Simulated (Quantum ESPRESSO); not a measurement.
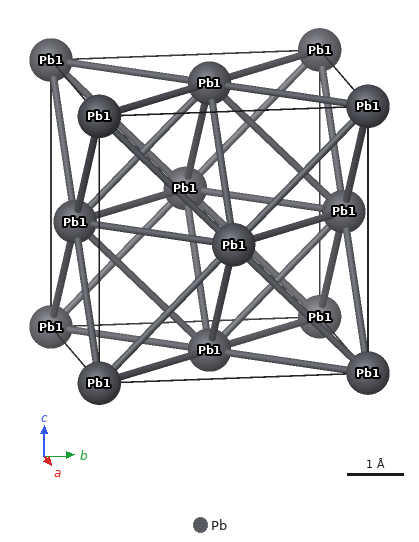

The structure as given in the input (ball-and-stick view of the cell 4 times as large as that of the calculation, set on its symmetry axes, seen slightly off an axis; atoms are numbered from 1 in the order of the input). Near neighbours in the crystal (not all of them lie inside the picture): Pb has 12 Pb at 3.50 Å.

## Wannier calculation, with input and output: Pb (part 1 of 2)

System: Pb (1 atom in the cell).
Method: Kohn-Sham DFT of a periodic cell, LDA, PseudoDojo 0.4.1 SR LDA standard, no spin polarisation (Quantum ESPRESSO 7.5).

The structure derives from an entry of the Crystallography Open Database.

The input:
```
&CONTROL
  calculation = 'scf'
  prefix = 'pwscf'
  outdir = './tmp'
  pseudo_dir = './pseudo'
  tprnfor = .true.
  tstress = .true.
  disk_io = 'low'
/
&SYSTEM
  ibrav = 0
  nat = 1
  ntyp = 1
  ecutwfc = 56
  nbnd = 13
  occupations = 'smearing'
  smearing = 'fd'
  degauss = 0.00367493
/
&ELECTRONS
  conv_thr = 2d-10
  electron_maxstep = 120
  mixing_beta = 0.5
/
ATOMIC_SPECIES
Pb   207.2000 Pb.upf
CELL_PARAMETERS angstrom
   0.0000000000    2.4750200000    2.4750200000
   2.4750200000    0.0000000000    2.4750200000
   2.4750200000    2.4750200000    0.0000000000
ATOMIC_POSITIONS crystal
Pb     0.0000000000    0.0000000000    0.0000000000
K_POINTS automatic
7 7 7 0 0 0
```

File pw2wan.in:
```
&INPUTPP
  prefix = 'pwscf'
  outdir = './tmp'
  seedname = 'w'
  write_mmn = .true.
  write_amn = .true.
/
```

File bands.in:
```
&CONTROL
  calculation = 'bands'
  prefix = 'pwscf'
  outdir = './tmp'
  pseudo_dir = './pseudo'
  disk_io = 'low'
/
&SYSTEM
  ibrav = 0
  nat = 1
  ntyp = 1
  ecutwfc = 56
  nbnd = 11
  occupations = 'smearing'
  smearing = 'fd'
  degauss = 0.00367493
/
&ELECTRONS
  conv_thr = 1d-08
  electron_maxstep = 120
  mixing_beta = 0.5
  diago_full_acc = .true.
/
ATOMIC_SPECIES
Pb   207.2000 Pb.upf
CELL_PARAMETERS angstrom
   0.0000000000    2.4750200000    2.4750200000
   2.4750200000    0.0000000000    2.4750200000
   2.4750200000    2.4750200000    0.0000000000
ATOMIC_POSITIONS crystal
Pb     0.0000000000    0.0000000000    0.0000000000
K_POINTS crystal
77
  0.00000000   0.00000000   0.00000000 1
  0.04166700   0.00000000   0.04166700 1
  0.08333300   0.00000000   0.08333300 1
  0.12500000   0.00000000   0.12500000 1
  0.16666700   0.00000000   0.16666700 1
  0.20833300   0.00000000   0.20833300 1
  0.25000000   0.00000000   0.25000000 1
  0.29166700   0.00000000   0.29166700 1
  0.33333300   0.00000000   0.33333300 1
  0.37500000   0.00000000   0.37500000 1
  0.41666700   0.00000000   0.41666700 1
  0.45833300   0.00000000   0.45833300 1
  0.50000000   0.00000000   0.50000000 1
  0.50000000   0.04166700   0.54166700 1
  0.50000000   0.08333300   0.58333300 1
  0.50000000   0.12500000   0.62500000 1
  0.50000000   0.16666700   0.66666700 1
  0.50000000   0.20833300   0.70833300 1
  0.50000000   0.25000000   0.75000000 1
  0.46875000   0.28125000   0.75000000 1
  0.43750000   0.31250000   0.75000000 1
  0.40625000   0.34375000   0.75000000 1
  0.37500000   0.37500000   0.75000000 1
  0.34615400   0.34615400   0.69230800 1
  0.31730800   0.31730800   0.63461500 1
  0.28846200   0.28846200   0.57692300 1
  0.25961500   0.25961500   0.51923100 1
  0.23076900   0.23076900   0.46153800 1
  0.20192300   0.20192300   0.40384600 1
  0.17307700   0.17307700   0.34615400 1
  0.14423100   0.14423100   0.28846200 1
  0.11538500   0.11538500   0.23076900 1
  0.08653800   0.08653800   0.17307700 1
  0.05769200   0.05769200   0.11538500 1
  0.02884600   0.02884600   0.05769200 1
  0.00000000   0.00000000   0.00000000 1
  0.05000000   0.05000000   0.05000000 1
  0.10000000   0.10000000   0.10000000 1
  0.15000000   0.15000000   0.15000000 1
  0.20000000   0.20000000   0.20000000 1
  0.25000000   0.25000000   0.25000000 1
  0.30000000   0.30000000   0.30000000 1
  0.35000000   0.35000000   0.35000000 1
  0.40000000   0.40000000   0.40000000 1
  0.45000000   0.45000000   0.45000000 1
  0.50000000   0.50000000   0.50000000 1
  0.51785700   0.46428600   0.51785700 1
  0.53571400   0.42857100   0.53571400 1
  0.55357100   0.39285700   0.55357100 1
  0.57142900   0.35714300   0.57142900 1
  0.58928600   0.32142900   0.58928600 1
  0.60714300   0.28571400   0.60714300 1
  0.62500000   0.25000000   0.62500000 1
  0.59375000   0.25000000   0.65625000 1
  0.56250000   0.25000000   0.68750000 1
  0.53125000   0.25000000   0.71875000 1
  0.50000000   0.25000000   0.75000000 1
  0.50000000   0.28125000   0.71875000 1
  0.50000000   0.31250000   0.68750000 1
  0.50000000   0.34375000   0.65625000 1
  0.50000000   0.37500000   0.62500000 1
  0.50000000   0.40625000   0.59375000 1
  0.50000000   0.43750000   0.56250000 1
  0.50000000   0.46875000   0.53125000 1
  0.50000000   0.50000000   0.50000000 1
  0.48214300   0.48214300   0.53571400 1
  0.46428600   0.46428600   0.57142900 1
  0.44642900   0.44642900   0.60714300 1
  0.42857100   0.42857100   0.64285700 1
  0.41071400   0.41071400   0.67857100 1
  0.39285700   0.39285700   0.71428600 1
  0.37500000   0.37500000   0.75000000 1
  0.62500000   0.25000000   0.62500000 1
  0.59375000   0.18750000   0.59375000 1
  0.56250000   0.12500000   0.56250000 1
  0.53125000   0.06250000   0.53125000 1
  0.50000000   0.00000000   0.50000000 1
```

Machine: 1 thread of Arm Neoverse V2, 24 GiB of memory available, shared host.

Command:
```bash
OMP_NUM_THREADS=1 pw.x -in pw.in > pw.out
OMP_NUM_THREADS=1 pw.x -in nscf.in > nscf.out
wannier90.x -pp w
OMP_NUM_THREADS=1 pw2wannier90.x -in pw2wan.in > pw2wan.out
wannier90.x w
OMP_NUM_THREADS=1 pw.x -in bands.in > bands.out
```

Output:
```
This program is part of the open-source Quantum ESPRESSO suite
     for quantum simulation of materials; please cite
         "P. Giannozzi et al., J. Phys.:Condens. Matter 21 395502 (2009);
         "P. Giannozzi et al., J. Phys.:Condens. Matter 29 465901 (2017);
         "P. Giannozzi et al., J. Chem. Phys. 152 154105 (2020);
          URL
     in publications or presentations arising from this work. More details at

     Message from routine setup:
     using ibrav=0 with symmetry is DISCOURAGED, use correct ibrav instead

     G-vector sticks info
     --------------------
     sticks:   dense  smooth     PW     G-vecs:    dense   smooth      PW
     Sum         673     673    211                11575    11575    1989

     Using Slab Decomposition

     bravais-lattice index     =            0
     lattice parameter (alat)  =       6.6144  a.u.
     unit-cell volume          =     204.6269 (a.u.)^3
     number of atoms/cell      =            1
     number of atomic types    =            1
     number of electrons       =        14.00
     number of Kohn-Sham states=           13
     kinetic-energy cutoff     =      56.0000  Ry
     charge density cutoff     =     224.0000  Ry
     scf convergence threshold =      2.0E-10
     mixing beta               =       0.5000
     number of iterations used =            8  plain     mixing
     Exchange-correlation= SLA  PW   NOGX NOGC
                           (   1   4   0   0   0   0   0)

     celldm(1)=   6.614432  celldm(2)=   0.000000  celldm(3)=   0.000000
     celldm(4)=   0.000000  celldm(5)=   0.000000  celldm(6)=   0.000000

     crystal axes: (cart. coord. in units of alat)
               a(1) = (   0.000000   0.707107   0.707107 )
               a(2) = (   0.707107   0.000000   0.707107 )
               a(3) = (   0.707107   0.707107   0.000000 )

     reciprocal axes: (cart. coord. in units 2 pi/alat)
               b(1) = ( -0.707107  0.707107  0.707107 )
               b(2) = (  0.707107 -0.707107  0.707107 )
               b(3) = (  0.707107  0.707107 -0.707107 )

     PseudoPot. # 1 for Pb read from file:
     Pb.upf
     Pseudo is Norm-conserving + core correction, Zval = 14.0
     Generated using ONCVPSP code by D. R. Hamann
     Using radial grid of 1638 points,  6 beta functions with:
                l(1) =   0
                l(2) =   0
                l(3) =   1
                l(4) =   1
                l(5) =   2
                l(6) =   2

     atomic species   valence    mass     pseudopotential
     Pb               14.00   207.20000     Pb( 1.00)

     48 Sym. Ops., with inversion, found

   Cartesian axes

     site n.     atom                  positions (alat units)
         1        Pb     tau(   1) = (   0.0000000   0.0000000   0.0000000  )

     number of k points=    20  Fermi-Dirac smearing, width (Ry)=  0.0037
                       cart. coord. in units 2pi/alat
        k(    1) = (   0.0000000   0.0000000   0.0000000), wk =   0.0058309
        k(    2) = (   0.1010153   0.1010153  -0.1010153), wk =   0.0466472
        k(    3) = (   0.2020305   0.2020305  -0.2020305), wk =   0.0466472
        k(    4) = (   0.3030458   0.3030458  -0.3030458), wk =   0.0466472
        k(    5) = (   0.2020305  -0.0000000   0.0000000), wk =   0.0349854
        k(    6) = (   0.3030458   0.1010153  -0.1010153), wk =   0.1399417
        k(    7) = (   0.4040610   0.2020305  -0.2020305), wk =   0.1399417
        k(    8) = (  -0.2020305  -0.4040610   0.4040610), wk =   0.1399417
        k(    9) = (  -0.1010153  -0.3030458   0.3030458), wk =   0.1399417
        k(   10) = (  -0.0000000  -0.2020305   0.2020305), wk =   0.0699708
        k(   11) = (   0.4040610  -0.0000000   0.0000000), wk =   0.0349854
        k(   12) = (   0.5050763   0.1010153  -0.1010153), wk =   0.1399417
        k(   13) = (  -0.1010153  -0.5050763   0.5050763), wk =   0.1399417
        k(   14) = (   0.0000000  -0.4040610   0.4040610), wk =   0.0699708
        k(   15) = (   0.6060915  -0.0000000   0.0000000), wk =   0.0349854
        k(   16) = (  -0.0000000  -0.6060915   0.6060915), wk =   0.0699708
        k(   17) = (   0.4040610   0.2020305   0.0000000), wk =   0.1399417
        k(   18) = (  -0.2020305  -0.4040610   0.6060915), wk =   0.2798834
        k(   19) = (  -0.1010153  -0.5050763   0.7071068), wk =   0.1399417
        k(   20) = (   0.0000000  -0.4040610   0.6060915), wk =   0.1399417

     Dense  grid:    11575 G-vectors     FFT dimensions: (  32,  32,  32)

     Initial potential from superposition of free atoms

     starting charge      13.9984, renormalised to      14.0000
     Starting wfcs are    9 randomized atomic wfcs +    4 random wfcs

     Self-consistent Calculation

     iteration #  1     ecut=    56.00 Ry     beta= 0.50
     Davidson diagonalization with overlap
     ethr =  1.00E-02,  avg # of iterations =  5.0

     Threshold (ethr) on eigenvalues was too large:
     Diagonalizing with lowered threshold

     Davidson diagonalization with overlap
     ethr =  1.69E-05,  avg # of iterations =  6.7

     total energy              =    -140.52355859 Ry
     estimated scf accuracy    <       0.00239168 Ry

     iteration #  2     ecut=    56.00 Ry     beta= 0.50
     Davidson diagonalization with overlap
     ethr =  1.71E-05,  avg # of iterations =  2.0

     total energy              =    -140.52386762 Ry
     estimated scf accuracy    <       0.00013007 Ry

     iteration #  3     ecut=    56.00 Ry     beta= 0.50
     Davidson diagonalization with overlap
     ethr =  9.29E-07,  avg # of iterations =  3.6

     total energy              =    -140.52388258 Ry
     estimated scf accuracy    <       0.00001441 Ry

     iteration #  4     ecut=    56.00 Ry     beta= 0.50
     Davidson diagonalization with overlap
     ethr =  1.03E-07,  avg # of iterations =  1.6

     total energy              =    -140.52388341 Ry
     estimated scf accuracy    <       0.00000011 Ry

     iteration #  5     ecut=    56.00 Ry     beta= 0.50
     Davidson diagonalization with overlap
     ethr =  7.50E-10,  avg # of iterations =  3.5

     total energy              =    -140.52388347 Ry
     estimated scf accuracy    <       0.00000001 Ry

     iteration #  6     ecut=    56.00 Ry     beta= 0.50
     Davidson diagonalization with overlap
     ethr =  9.45E-11,  avg # of iterations =  2.0

     total energy              =    -140.52388347 Ry
     estimated scf accuracy    <          2.5E-09 Ry

     iteration #  7     ecut=    56.00 Ry     beta= 0.50
     Davidson diagonalization with overlap
     ethr =  1.76E-11,  avg # of iterations =  1.0

     End of self-consistent calculation

          k = 0.0000 0.0000 0.0000 (  1459 PWs)   bands (ev):

    -5.9251  -5.9251  -5.9251  -5.7821  -5.7821  -0.7529  18.3866  18.3866
    18.3866  21.2211  22.4257  23.5856  23.5856

          k = 0.1010 0.1010-0.1010 (  1432 PWs)   bands (ev):

    -5.9265  -5.9005  -5.9005  -5.7801  -5.7801  -0.3614  15.0651  17.9476
    17.9476  20.5638  23.8758  24.3106  24.3109

          k = 0.2020 0.2020-0.2020 (  1435 PWs)   bands (ev):

    -5.9373  -5.8916  -5.8916  -5.7272  -5.7272   0.7963  10.7625  17.1679
    17.1679  20.1799  22.3799  23.2165  23.2165

          k = 0.3030 0.3030-0.3030 (  1459 PWs)   bands (ev):

    -5.9524  -5.9100  -5.9100  -5.6575  -5.6575   2.4247   7.4764  16.6454
    16.6454  20.3169  21.0251  22.4164  22.4164

          k = 0.2020-0.0000 0.0000 (  1439 PWs)   bands (ev):

    -5.9564  -5.8693  -5.8693  -5.8161  -5.7588  -0.2313  15.9737  16.6987
    16.6987  19.8571  21.7633  25.9447  25.9457

          k = 0.3030 0.1010-0.1010 (  1447 PWs)   bands (ev):

    -5.9665  -5.8658  -5.8376  -5.7954  -5.7123   0.6729  12.2614  15.7350
    15.9773  19.6641  21.2445  24.9190  25.7614

          k = 0.4041 0.2020-0.2020 (  1443 PWs)   bands (ev):

    -5.9579  -5.8898  -5.8540  -5.7316  -5.6502   2.2012   8.6934  14.7430
    15.4387  19.0472  23.1552  24.3428  24.7311

          k =-0.2020-0.4041 0.4041 (  1453 PWs)   bands (ev):

    -5.9416  -5.9000  -5.8674  -5.6870  -5.6600   3.0444   7.3367  13.8777
    15.9306  19.2659  22.5952  23.4799  25.6043

          k =-0.1010-0.3030 0.3030 (  1441 PWs)   bands (ev):

    -5.9183  -5.9019  -5.8570  -5.7448  -5.6917   1.6463   9.7852  13.7524
    17.1038  20.2645  22.2102  23.2221  25.9519

          k =-0.0000-0.2020 0.2020 (  1440 PWs)   bands (ev):

    -5.9283  -5.8823  -5.8623  -5.8073  -5.7359   0.2875  13.2413  14.8368
    18.2798  21.6745  22.0356  23.5274  23.7032

          k = 0.4041-0.0000 0.0000 (  1443 PWs)   bands (ev):

    -6.0263  -5.9054  -5.7389  -5.7389  -5.7060   1.3119  12.2748  14.5005
    14.5005  18.1873  18.5279  28.6571  28.6571

          k = 0.5051 0.1010-0.1010 (  1452 PWs)   bands (ev):

    -6.0265  -5.9293  -5.7379  -5.7021  -5.6443   2.6068   9.8947  12.6356
    14.0081  17.7296  20.0597  27.4501  27.5332

          k =-0.1010-0.5051 0.5051 (  1449 PWs)   bands (ev):

    -5.9918  -5.8661  -5.7598  -5.7398  -5.6519   3.7622   8.3685  10.8203
    14.4049  17.9306  23.6752  26.1521  26.4005

          k = 0.0000-0.4041 0.4041 (  1464 PWs)   bands (ev):

    -5.9474  -5.8364  -5.7827  -5.7478  -5.7277   3.0004   9.3653  10.5645
    15.6099  18.7702  25.1512  25.7118  25.9536

          k = 0.6061-0.0000 0.0000 (  1443 PWs)   bands (ev):
```

The Quantum ESPRESSO run behind this needed 32 s of wall time on one thread of Arm Neoverse V2. The machine was shared with other jobs.
